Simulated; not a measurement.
## A series of single points on Co

System: Co (P-3m1, 2 atoms in the cell).
Method: Kohn-Sham DFT of a periodic cell, PBEsol, all-electron LAPW, scalar-relativistic, spin-polarised.

The 7 runs differ only in the geometry, by an even scaling of the cell at fixed fractional positions. The structure derives from a Materials Project entry.

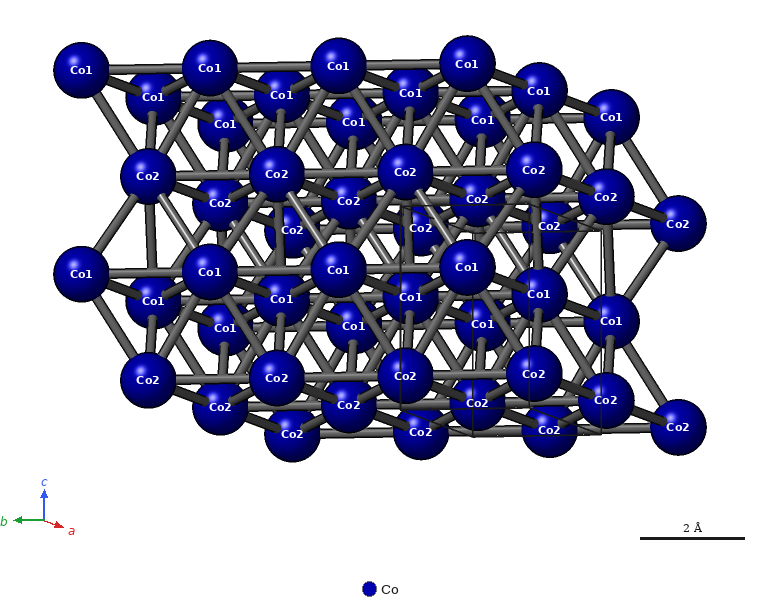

Figure 1. The structure of run 4 (ball-and-stick view of the cell of the calculation, repeated 3 × 4 × 2, seen at an oblique angle; atoms are numbered from 1 in the order of the input). An atom can appear more than once, as a periodic image.

**Input of run 4**
```yaml
crystal:
  lattice:
    - [2.4873648738, 0.0, 0.0]
    - [-1.2436824369, 2.1541211692, 0.0]
    - [0.0, 0.0, 4.0632895034]
  atoms:
    - { symbol: Co, position: [0.3333333333, 0.6666666667, 0.740139], spin: 2.0 }
    - { symbol: Co, position: [0.6666666667, 0.3333333333, 0.259861], spin: 2.0 }
kpoints:
  mp_grid: { grid: [12, 12, 7] }
scf:
  occupations: { method: fermi_dirac, width: 0.05 }
hamiltonian:
  xc: pbesol
  pseudopotentials: { kind: all_electron, lapw: { basis_error: 0.0005 } }
magnetization:
  spin_polarized: true
output:
  forces: true
  stress: true
  eigenvalues: true
```

Command:
```bash
dft run input.yaml --threads 2 --pin off --max-ram 6144MiB --backend cpu --events-out ev --progress --plain --runs-dir out
```

Run 3 differs from it as follows:
```diff
-    - [2.4873648738, 0.0, 0.0]
-    - [-1.2436824369, 2.1541211692, 0.0]
-    - [0.0, 0.0, 4.0632895034]
+    - [2.4706706468, 0.0, 0.0]
+    - [-1.2353353234, 2.1396635445, 0.0]
+    - [0.0, 0.0, 4.0360182824]
```

**Results, with one run withheld**

```csv
run,volume per atom (Å³),"free energy per atom, from the lowest run given (meV)",pressure (GPa)
1,10.233,2.27,4.23
2,10.450,0.00,−0.79
3,10.668,?,?
4,10.886,14.26,−9.40
5,11.103,29.55,−13.03
6,11.321,49.52,−16.30
7,11.539,73.70,−19.24
```

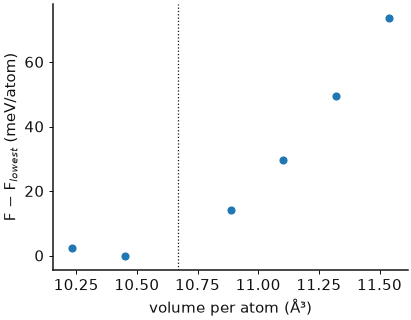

Figure 2. Free energy per atom of the runs given; the dotted line marks run 3.

Fit the runs given and predict run 3.

A cubic polynomial in V^(−2/3) (the Birch–Murnaghan form), fitted to the 6 runs given, misses them by at most 0.03 meV per atom. With x = V^(−2/3) − 0.20334 Å⁻², it reads F = 15.486 − 4899.2 x + 3.8293e+05 x² + 3.0897e+05 x³ (meV per atom). At run 3 it gives 4.21 meV per atom, and the run itself gives 4.21. The slope of the fit gives a pressure −dF/dV of −5.34 GPa there, and the run prints −5.33 GPa. The fit has its minimum at 10.415 Å³ per atom, where V d²F/dV² gives 234 GPa. Cell shape and fractional positions are held, so this is the stiffness under even scaling; the relaxed bulk modulus wasn't computed.

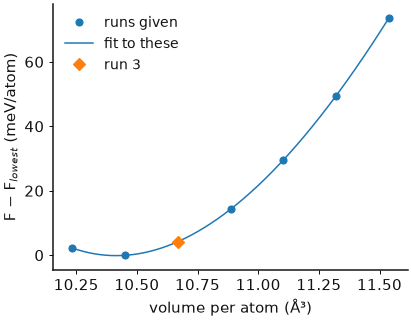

Figure 3. The fit and the withheld run.

**Output, shortened to warnings, some set-up lines, iterations and results (run 3)**
```
Basis set: ecut = 358.7957105314748 eV, 313 PW (Γ), exchange–correlation at level 2
Symmetry: 12 space group operations
k-points: 112 of 1008
Initial density: superposition of atomic densities (chi_scale 0.1, normalization cell)
[...]
SCF iter   1: F=—  HF=-75768.707216 eV  |F-HF|=—  |Δ(HF+E_count)|=         —  Δρ=1.90e-2 (↑1.83e-2 ↓1.90e-2)  dr2=6.92e-2  dr2_m=5.92e-2  M=3.266 μB ∫|m|=3.381 μB  β_m=0.30  …
SCF iter   2: F=—  HF=-75768.767526 eV  |F-HF|=—  |Δ(HF+E_count)|=   6.03e-2  Δρ=1.39e-2 (↑1.29e-2 ↓1.39e-2)  dr2=4.56e-2  dr2_m=3.03e-2  M=3.254 μB ∫|m|=3.404 μB  β_m=0.44  …
SCF iter   3: F=—  HF=-75768.811292 eV  |F-HF|=—  |Δ(HF+E_count)|=   4.38e-2  Δρ=6.15e-3 (↑5.89e-3 ↓6.15e-3)  dr2=3.66e-3  dr2_m=6.11e-3  M=3.225 μB ∫|m|=3.436 μB  β_m=0.43  …
SCF iter   4: F=—  HF=-75768.828240 eV  |F-HF|=—  |Δ(HF+E_count)|=   1.69e-2  Δρ=2.41e-3 (↑1.91e-3 ↓2.41e-3)  dr2=5.09e-4  dr2_m=7.89e-4  M=3.219 μB ∫|m|=3.467 μB  β_m=0.56  …
SCF iter   5: F=—  HF=-75768.832026 eV  |F-HF|=—  |Δ(HF+E_count)|=         —  Δρ=1.01e-3 (↑7.83e-4 ↓1.01e-3)  dr2=1.15e-4  dr2_m=1.41e-4  M=3.218 μB ∫|m|=3.485 μB  β_m=0.78  …
SCF iter   6: F=—  HF=-75768.832933 eV  |F-HF|=—  |Δ(HF+E_count)|=   9.07e-4  Δρ=5.03e-4 (↑2.90e-4 ↓5.03e-4)  dr2=2.36e-5  dr2_m=2.54e-5  M=3.220 μB ∫|m|=3.500 μB  β_m=0.80  …
SCF iter   7: F=—  HF=-75768.833146 eV  |F-HF|=—  |Δ(HF+E_count)|=   2.13e-4  Δρ=1.16e-4 (↑5.85e-5 ↓1.16e-4)  dr2=1.71e-6  dr2_m=1.17e-6  M=3.222 μB ∫|m|=3.509 μB  β_m=0.85  …
SCF iter   8: F=—  HF=-75768.833157 eV  |F-HF|=—  |Δ(HF+E_count)|=   1.14e-5  Δρ=1.31e-5 (↑5.89e-6 ↓1.31e-5)  dr2=2.80e-8  dr2_m=1.29e-8  M=3.222 μB ∫|m|=3.511 μB  β_m=0.86  …
SCF iter   9: F=—  HF=-75768.833158 eV  |F-HF|=—  |Δ(HF+E_count)|=   1.51e-7  Δρ=1.12e-6 (↑6.51e-7 ↓1.12e-6)  dr2=2.08e-10  dr2_m=9.68e-11  M=3.222 μB ∫|m|=3.511 μB  β_m=0.93 …
SCF iter  10: F=-75768.833158 eV  HF=-75768.833158 eV  |F-HF|=2.62e-10  |Δ(HF+E_count)|=   2.87e-9  Δρ=2.75e-7 (↑1.47e-7 ↓2.75e-7)  dr2=4.81e-11  dr2_m=2.20e-12  M=3.222 μB …
SCF 1 converged in 10 iterations: F = -75768.833158 eV  dr2 = 4.81e-11
SCF converged after 10 iterations
Magnetization: 3.2222 μB (18.6111 up, 15.3889 down)
Absolute magnetization: 3.5115 μB (∫|ρ↑−ρ↓|)
Spin contamination: 0.0491 ħ² per cell (⟨S²⟩ above its minimum at these occupations)
Per-site moments (μB) at R_I (Å): [(1.666582181027131, 1.2033467941379221), (1.666582181027131, 1.2033467941379221)]
Free energy (F): -75768.833158 eV
Harris-Foulkes:  -75768.833158 eV  (|F-HF|=2.62e-10)
Internal energy: -75768.817881 eV  (E = F + TS)
E sigma→0 (E₀):  -75768.825519 eV
Entropy (-TS):   -0.015277 eV (-7.638 meV/atom)
Fermi energy:    19.309102 eV
--- Per-component energies (eV) ---
  E_band       = -465.301009
  E_kinetic    = 76885.384089
  E_xc         = -3181.873629
  E_electrostatic = -149472.328341  (all electrons and nuclei)
  E_smearing   = -0.015277  (= −TS)
  E_closure    = 0.000000  (closes the sum)
  E_atoms      = -75750.878730  (free atoms, spherical and without spin; not in F)
  Σ components = -75768.833158   (vs F -75768.833158, Δ=0.00e0)
  Basis errors (estimates in eV, not in F): energy 1.3e-4 per atom: plane waves 1.1e-4 (5.6e-5 summed), levels above the bands 5.2e-87, relativity 5.0e-9, radial functions 2.5e-5, core shells 2.4e-9; eigenvalues (radial functions only) 5.9e-7; not estimated: angular momenta, meshes, grids; target …
--- Forces (eV/Å), atoms counted from 1 ---
  atom   1  Co     0.00000000     0.00000000     0.50741695
  atom   2  Co    -0.00000000    -0.00000000    -0.50741695
  max |Σ_I F_I| component: 1.39e-17 eV/Å
--- Stress (GPa, compression-positive) ---
       -4.310682      -0.000000       0.000000
        0.000000      -4.310682       0.000000
        0.000000       0.000000      -7.355197
  P = ⅓ Tr σ = -5.3255 GPa (-53.255 kbar)
```

Timing: 7 timed runs behind this (PBEsol single point; inputs of 2 atoms) needed 17 to 23 s of wall time each (median 19 s), on 2 threads of Intel Xeon 6975P-C (Granite Rapids). The hosts were shared, and the program was a development build.
